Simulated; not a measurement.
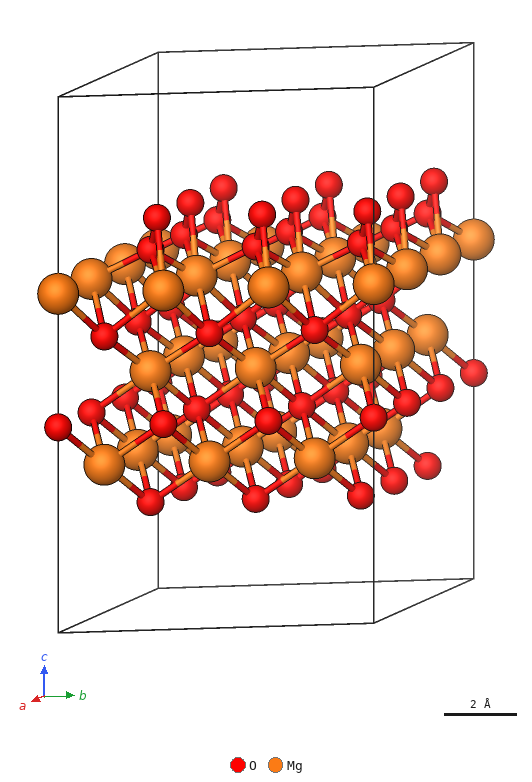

*The input geometry (ball-and-stick view of the 3 × 3 repeat of the cell, with the vacuum cut short, seen slightly off an axis). An atom can appear more than once, as a periodic image.*

**Geometry relaxation of Mg3O5 (part 1 of 4)**

The run: geometry relaxation of Mg3O5 (slab, 8 atoms in the cell). Method and program: DFT PBE, scalar-relativistic, plane waves, PAW, PAW set soft_1, spin-polarised.

The structure derives from an entry of the Crystallography Open Database. The input holds or restrains some coordinates. Forces given for the steps count only the free coordinates. Figures and captions count atoms from 1; the log counts them from 0 in places.

### What the program printed
```
Engine: dft, x86_64-unknown-linux-gnu
Pseudopotentials: kind: paw
Pseudopotential: O, paw, valence charge 6, recommended cutoff 420 eV (normal), [file]
Pseudopotential: Mg, paw, valence charge 10, recommended cutoff 420 eV (normal), [file]
Functional definition: PBE
  parameter kappa = 0.804
  parameter beta = 0.06672455060314922
  exchange = pbe_x(kappa = kappa, mu = beta*pi^2/3)
  correlation = pbe_c(beta = beta)
Crystal: 8 atoms, lattice volume = 177.475 Å³
Basis set: ecut = 420 eV, 3351 PW (Γ), exchange–correlation on 48×48×320 points (8 copies of the dense FFT grid, shifted against one another)
Bands: 39, of which v1, the nominal top of the filled ones, is band 30 counted from 1 (29 counted from 0)
Symmetry: 2 space group operations
k-points: 25 of 81 (time reversal used)
Non-local potential: O, projectors of the file, l = 0: 2, l = 1: 2, l = 2: 1
Non-local potential: Mg, projectors of the file, l = 0: 3, l = 1: 2, l = 2: 1
PAW form: soft (Blöchl's): semilocal exchange-correlation on the pseudo side does not see the compensation charge
PAW one-centre angular grid: O, 110 points (default); XC on 64 Gauss nodes
PAW one-centre angular grid: Mg, 110 points (default); XC on 64 Gauss nodes
Initial density: superposition of atomic densities (neutral atoms: chi_scale 0, normalization atom)
Starting moments: Σ|m| = 2 μB on 1 of 8 sites
Initial wavefunctions: pseudopotential atomic-orbital guess
Functional: x = pbe(κ = 0.804, μ = 0.2195149727645171), c = pbe(β = 0.06672455060314922)
```

Cost: the PBE relaxation behind this (8 atoms in its input) took 50 s (wall time) on 2 threads of Intel Xeon 6975P-C (Granite Rapids), with a peak memory of 0.62 GiB. The command was `dft run input.yaml --threads 2 --pin off --max-ram 6144MiB --backend cpu --events-out ev --progress --plain --runs-dir out`. The host was shared with other jobs. The program was a development build.
